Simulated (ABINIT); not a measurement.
## TiNi: hubbard response calculation (part 1 of 3)

TiNi (Pm-3m, 2 atoms in the cell), computed with Kohn-Sham DFT of a periodic cell, LDA, DFT+U, JTH PAW LDA v2.0, spin-polarised (ABINIT 10.8.3).

The structure derives from a Materials Project entry.

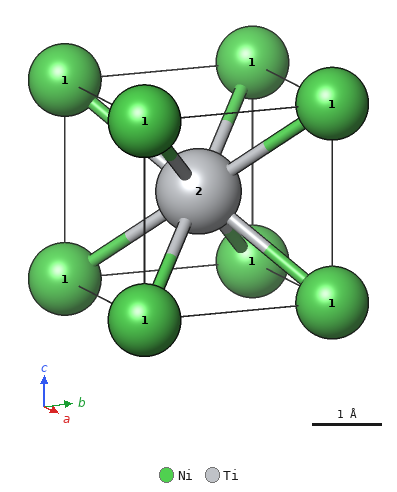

Fig. 1: The structure as given in the input (ball-and-stick view of the cell of the calculation, seen slightly off an axis; atoms are numbered from 1 in the order of the input). An atom can appear more than once, as a periodic image.

Input file
```
# Datasets
ndtset 3

# Pseudopotentials
pp_dirpath "./"
pseudos "Ni.LDA_PW-JTH.xml, Ti.LDA_PW-JTH.xml"

# Structure
acell 5.646626628 5.646626628 5.646626628
rprim
     1.0000000000     0.0000000000     0.0000000000
     0.0000000000     1.0000000000     0.0000000000
     0.0000000000     0.0000000000     1.0000000000
ntypat 2
znucl 28 22
natom 2
typat 1 2
xred
            0.0            0.0            0.0
            1/2            1/2            1/2

# Plane-wave basis
ecut 41.0
pawecutdg 63.0

# k points
kptopt 2
ngkpt 4 4 4
nshiftk 1
shiftk 0.0 0.0 0.0

# Exchange and correlation
ixc 7

# Bands and occupations
nband 20
occopt 4
tsmear 0.00499791

# Spin
nsppol 2
spinat
     0.0000000000     0.0000000000     1.0000000000
     0.0000000000     0.0000000000     1.0000000000
nsym 1

# DFT+U
usepawu 1
lpawu 2 -1
upawu 0.0 0.0 eV
jpawu 0.0 0.0 eV
dmatpuopt 3

# SCF cycle
nstep 120
tolvrs 1.0e-9

# Output
prteig 0
prtebands 0
prtden 0
prtwf 0

# Linear response
irdwfk 1
macro_uj 1
pawujat 1
pawujv1 -0.1 eV
pawujv2 0.05 eV
pawujv3 0.1 eV
```

File gs.abi
```
# Pseudopotentials
pp_dirpath "./"
pseudos "Ni.LDA_PW-JTH.xml, Ti.LDA_PW-JTH.xml"

# Structure
acell 5.646626628 5.646626628 5.646626628
rprim
     1.0000000000     0.0000000000     0.0000000000
     0.0000000000     1.0000000000     0.0000000000
     0.0000000000     0.0000000000     1.0000000000
ntypat 2
znucl 28 22
natom 2
typat 1 2
xred
            0.0            0.0            0.0
            1/2            1/2            1/2

# Plane-wave basis
ecut 41.0
pawecutdg 63.0

# k points
kptopt 2
ngkpt 4 4 4
nshiftk 1
shiftk 0.0 0.0 0.0

# Exchange and correlation
ixc 7

# Bands and occupations
nband 20
occopt 4
tsmear 0.00499791

# Spin
nsppol 2
spinat
     0.0000000000     0.0000000000     1.0000000000
     0.0000000000     0.0000000000     1.0000000000
nsym 1

# DFT+U
usepawu 1
lpawu 2 -1
upawu 0.0 0.0 eV
jpawu 0.0 0.0 eV
dmatpuopt 3

# SCF cycle
nstep 120
tolvrs 1.0e-9

# Output
prteig 0
prtebands 0
prtden 0
```

Launched with:
```bash
abinit gs.abi > log 2>&1
ln -s gso_WFK runi_DS1_WFK
ln -s gso_WFK runi_DS2_WFK
ln -s gso_WFK runi_DS3_WFK
abinit run.abi > log 2>&1
lruj runo_DS1_LRUJ.nc runo_DS2_LRUJ.nc runo_DS3_LRUJ.nc > lruj.log 2>&1
```

Output
```
.Version 10.8.3 of ABINIT
 DATASET    1 : space group P1 (#  1); Bravais aP (primitive triclinic)
================================================================================
 Values of the parameters that define the memory need for DATASET  1.
     intxc =       0    ionmov =       0      iscf =      17    lmnmax =      18
     lnmax =       6     mgfft =      36  mpssoang =       3    mqgrid =    3001
     natom =       2  nloc_mem =       2    nspden =       2   nspinor =       1
    nsppol =       2      nsym =       1    n1xccc =       1    ntypat =       2
    occopt =       4   xclevel =       1
       mpw =        2284          nfft =       46656          nkpt =          36
 PAW method is used; the additional fine FFT grid is defined by:
   mgfftf=        45    nfftf =     91125
================================================================================
================================================================================

 DATASET    2 : space group P1 (#  1); Bravais aP (primitive triclinic)
================================================================================
 Values of the parameters that define the memory need for DATASET  2.
     intxc =       0    ionmov =       0      iscf =      17    lmnmax =      18
     lnmax =       6     mgfft =      36  mpssoang =       3    mqgrid =    3001
     natom =       2  nloc_mem =       2    nspden =       2   nspinor =       1
    nsppol =       2      nsym =       1    n1xccc =       1    ntypat =       2
    occopt =       4   xclevel =       1
       mpw =        2284          nfft =       46656          nkpt =          36
 PAW method is used; the additional fine FFT grid is defined by:
   mgfftf=        45    nfftf =     91125
================================================================================
================================================================================

 DATASET    3 : space group P1 (#  1); Bravais aP (primitive triclinic)
================================================================================
 Values of the parameters that define the memory need for DATASET  3.
     intxc =       0    ionmov =       0      iscf =      17    lmnmax =      18
     lnmax =       6     mgfft =      36  mpssoang =       3    mqgrid =    3001
     natom =       2  nloc_mem =       2    nspden =       2   nspinor =       1
    nsppol =       2      nsym =       1    n1xccc =       1    ntypat =       2
    occopt =       4   xclevel =       1
       mpw =        2284          nfft =       46656          nkpt =          36
 PAW method is used; the additional fine FFT grid is defined by:
   mgfftf=        45    nfftf =     91125
================================================================================
================================================================================

--------------------------------------------------------------------------------
------------- Echo of variables that govern the present computation ------------
--------------------------------------------------------------------------------
 -outvars: echo values of preprocessed input variables --------
            acell      5.6466266280E+00  5.6466266280E+00  5.6466266280E+00 Bohr
              amu      5.86900000E+01  4.78800000E+01
         atvshift1      -0.00367   -0.00367   -0.00367   -0.00367   -0.00367
                        -0.00367   -0.00367   -0.00367   -0.00367   -0.00367
                         0.00000    0.00000    0.00000    0.00000    0.00000
                         0.00000    0.00000    0.00000    0.00000    0.00000
         atvshift2       0.00184    0.00184    0.00184    0.00184    0.00184
                         0.00184    0.00184    0.00184    0.00184    0.00184
                         0.00000    0.00000    0.00000    0.00000    0.00000
                         0.00000    0.00000    0.00000    0.00000    0.00000
         atvshift3       0.00367    0.00367    0.00367    0.00367    0.00367
                         0.00367    0.00367    0.00367    0.00367    0.00367
                         0.00000    0.00000    0.00000    0.00000    0.00000
                         0.00000    0.00000    0.00000    0.00000    0.00000
           diemix      4.50000000E-01
        dmatpuopt           3
             ecut      4.10000000E+01 Hartree
           irdwfk           1
              ixc           7
           jdtset        1    2    3
           kptopt           2
         kptrlatt        4    0    0      0    4    0      0    0    4
          kptrlen      2.25865065E+01
            lpawu           2      -1
         macro_uj        1
            natom           2
            nband          20
        natvshift        5
           ndtset           3
            ngfft          36      36      36
          ngfftdg          45      45      45
             nkpt          36
           nspden           2
           nsppol           2
            nstep         120
             nsym           1
           ntypat           2
           occopt           4
        pawecutdg      6.30000000E+01 Hartree
           pawujv1    -3.6749322176E-03 Hartree
           pawujv2     1.8374661088E-03 Hartree
           pawujv3     3.6749322176E-03 Hartree
           prtden           0
        prtebands           0
           prteig           0
            prtwf           0
          spgroup           1
           spinat      0.0000000000E+00  0.0000000000E+00  1.0000000000E+00
                       0.0000000000E+00  0.0000000000E+00  1.0000000000E+00
           tolvrs      1.00000000E-09
           tsmear      4.99791000E-03 Hartree
            typat      1  2
          usepawu           1
           useylm           1
           xangst      0.0000000000E+00  0.0000000000E+00  0.0000000000E+00
                       1.4940330640E+00  1.4940330640E+00  1.4940330640E+00
            xcart      0.0000000000E+00  0.0000000000E+00  0.0000000000E+00
                       2.8233133140E+00  2.8233133140E+00  2.8233133140E+00
             xred      0.0000000000E+00  0.0000000000E+00  0.0000000000E+00
                       5.0000000000E-01  5.0000000000E-01  5.0000000000E-01
            znucl       28.00000   22.00000

================================================================================

 chkinp: Checking input parameters for consistency, jdtset=   1.

 chkinp: Checking input parameters for consistency, jdtset=   2.

 chkinp: Checking input parameters for consistency, jdtset=   3.

================================================================================
== DATASET  1 ==================================================================

--- !DatasetInfo
iteration_state: {dtset: 1, }
dimensions: {natom: 2, nkpt: 36, mband: 20, nsppol: 2, nspinor: 1, nspden: 2, mpw: 2284, }
cutoff_energies: {ecut:  41.0, pawecutdg:  63.0, }
electrons: {nelect:   3.00000000E+01, charge:   0.00000000E+00, occopt:   4.00000000E+00, tsmear:   4.99791000E-03, }
meta: {optdriver: 0, ionmov: 0, optcell: 0, iscf: 17, paral_kgb: 0, }
...

 Exchange-correlation functional for the present dataset will be:
  LDA: Perdew-Wang 92 LSD fit to Ceperley-Alder data - ixc=7
  J.P.Perdew and Y.Wang, PRB 45, 13244 (1992)

 Real(R)+Recip(G) space primitive vectors, cartesian coordinates (Bohr,Bohr^-1):
 R(1)=  5.6466266  0.0000000  0.0000000  G(1)=  0.1770969  0.0000000  0.0000000
 R(2)=  0.0000000  5.6466266  0.0000000  G(2)=  0.0000000  0.1770969  0.0000000
 R(3)=  0.0000000  0.0000000  5.6466266  G(3)=  0.0000000  0.0000000  0.1770969
 Unit cell volume ucvol=  1.8003926E+02 bohr^3
 Angles (23,13,12)=  9.00000000E+01  9.00000000E+01  9.00000000E+01 degrees

 Coarse grid specifications (used for wave-functions):

 getcut: wavevector=  0.0000  0.0000  0.0000  ngfft=  36  36  36
         ecut(hartree)=     41.000   => boxcut(ratio)=   2.21185

 getcut : COMMENT -
  Note that boxcut > 2.2 ; recall that boxcut=Gcut(box)/Gcut(sphere) = 2
  is sufficient for exact treatment of convolution.
  Such a large boxcut is a waste : you could raise ecut
  e.g. ecut=   50.146037 Hartrees makes boxcut=2

 Fine grid specifications (used for densities):

 getcut: wavevector=  0.0000  0.0000  0.0000  ngfft=  45  45  45
         ecut(hartree)=     63.000   => boxcut(ratio)=   2.18086

--- Pseudopotential description ------------------------------------------------
- pspini: atom type   1  psp file is ./Ni.LDA_PW-JTH.xml
 Pseudopotential format is: paw10
 basis_size (lnmax)=  6 (lmn_size= 18), orbitals=   0   0   1   1   2   2
 Spheres core radius: rc_sph= 1.81432190
 Shapefunction is SIN type: shapef(r)=[sin(pi*r/rshp)/(pi*r/rshp)]**2
 Radius for shape functions =  1.60094920
 Compensation charge density is not taken into account in XC energy/potential

- pspini: atom type   2  psp file is ./Ti.LDA_PW-JTH.xml
 Pseudopotential format is: paw10
 basis_size (lnmax)=  6 (lmn_size= 18), orbitals=   0   0   1   1   2   2
 Spheres core radius: rc_sph= 2.30802695
 Shapefunction is BESSEL type: shapef(r,l)=aa(1,l)*jl(q(1,l)*r)+aa(2,l)*jl(q(2,l)*r)
 Radius for shape functions =  2.01037111
 Compensation charge density is not taken into account in XC energy/potential

   1.39954494E+03                                ecore*ucvol(ha*bohr**3)
--------------------------------------------------------------------------------

-inwffil : will read wavefunctions from disk file runi_DS1_WFK

 ******************************************
 DFT+U Method used: FLL
 ******************************************

================================================================================

--- !BeginCycle
iteration_state: {dtset: 1, }
solver: {iscf: 17, nstep: 120, nline: 4, wfoptalg: 10, }
tolerances: {tolvrs: 1.00E-09, }
...

     iter   Etot(hartree)      deltaE(h)  residm     nres2   difmagsph maxmagsph
 ETOT  1  -229.79226187518    -2.298E+02 5.191E-07 1.743E-01 3.867E-06 3.867E-06
 ETOT  2  -229.79287691424    -6.150E-04 3.473E-06 1.683E+00 8.757E-07 2.991E-06
 ETOT  3  -229.79213115831     7.458E-04 1.826E-04 1.944E-03 4.940E-06 4.708E-06
 ETOT  4  -229.79218680206    -5.564E-05 1.906E-06 1.801E-03 3.643E-06 3.260E-06
 ETOT  5  -229.79218602493     7.771E-07 1.334E-07 8.572E-04 1.152E-06 2.361E-06
 ETOT  6  -229.79218563840     3.865E-07 1.259E-08 4.581E-04 1.505E-07 2.211E-06
 ETOT  7  -229.79218533527     3.031E-07 9.205E-09 9.703E-05 4.635E-07 1.747E-06
 ETOT  8  -229.79218525905     7.622E-08 4.783E-09 1.702E-05 4.289E-07 1.318E-06
 ETOT  9  -229.79218524619     1.286E-08 6.790E-10 2.083E-06 3.909E-07 9.275E-07
 ETOT 10  -229.79218524438     1.811E-09 2.815E-10 1.244E-08 1.980E-07 7.294E-07
 ETOT 11  -229.79218524440    -2.302E-11 2.527E-10 3.833E-09 2.960E-07 4.334E-07
 ETOT 12  -229.79218524440     2.160E-12 1.526E-11 2.861E-10 9.708E-08 3.364E-07

 At SCF step   12       nres2   =  2.86E-10 < tolvrs=  1.00E-09 =>converged.

 Cartesian components of stress tensor (hartree/bohr^3)
  sigma(1 1)=  3.18401390E-04  sigma(3 2)=  3.19812309E-11
  sigma(2 2)=  3.18400848E-04  sigma(3 1)= -4.21139314E-12
  sigma(3 3)=  3.18401247E-04  sigma(2 1)= -2.09614968E-10

--- !ResultsGS
iteration_state: {dtset: 1, }
comment   : Summary of ground state results
lattice_vectors:
- [  5.6466266,   0.0000000,   0.0000000, ]
- [  0.0000000,   5.6466266,   0.0000000, ]
- [  0.0000000,   0.0000000,   5.6466266, ]
lattice_lengths: [   5.64663,    5.64663,    5.64663, ]
lattice_angles: [ 90.000,  90.000,  90.000, ] # degrees, (23, 13, 12)
lattice_volume:   1.8003926E+02
convergence: {deltae:  2.160E-12, res2:  2.861E-10, residm:  1.526E-11, diffor: null, }
etotal    :  -2.29792185E+02
entropy   :   0.00000000E+00
fermie    :   3.66958580E-01
cartesian_stress_tensor: # hartree/bohr^3
- [  3.18401390E-04,  -2.09614968E-10,  -4.21139314E-12, ]
- [ -2.09614968E-10,   3.18400848E-04,   3.19812309E-11, ]
- [ -4.21139314E-12,   3.19812309E-11,   3.18401247E-04, ]
pressure_GPa:  -9.3677E+00
xred      :
- [  0.0000E+00,   0.0000E+00,   0.0000E+00, Ni]
- [  5.0000E-01,   5.0000E-01,   5.0000E-01, Ti]
cartesian_forces: # hartree/bohr
- [ -2.23660397E-09,   1.04110397E-08,  -3.61778468E-09, ]
- [  2.23660397E-09,  -1.04110397E-08,   3.61778468E-09, ]
force_length_stats: {min:   1.12463554E-08, max:   1.12463554E-08, mean:   1.12463554E-08, }
...

 Integrated electronic and magnetization densities in atomic spheres:
 ------------------------------------------------------------------------------------------------------------
 Radius=ratsph(iatom), smearing ratsm=  0.0000. Diff(up-dn)=approximate z local magnetic moment.
    Atom    Radius    up_density   dn_density  Total(up+dn)  Diff(up-dn)
    1 Ni   1.81432     7.954961     7.954961     15.909922    -0.000000
    2 Ti   2.30803     5.102557     5.102557     10.205114    -0.000000
 ------------------------------------------------------------------------------------------------------------
  Sum:                13.057518    13.057518     26.115036    -0.000000
 Total magnetization (from the atomic spheres):               -0.000000
 Total magnetization (exact up - dn):                         -0.000000

 ---------- DFT+U DATA ---------------------------------------------------

 ====== For Atom     1, occupations for correlated orbitals. lpawu =   2

 Atom   1. Occ. for lpawu and for spin  1 =   3.76367
 Atom   1. Occ. for lpawu and for spin  2 =   3.76367
 => On atom   1,  local Mag. for lpawu is        0.000000

 == Occupation matrix for correlated orbitals:
```
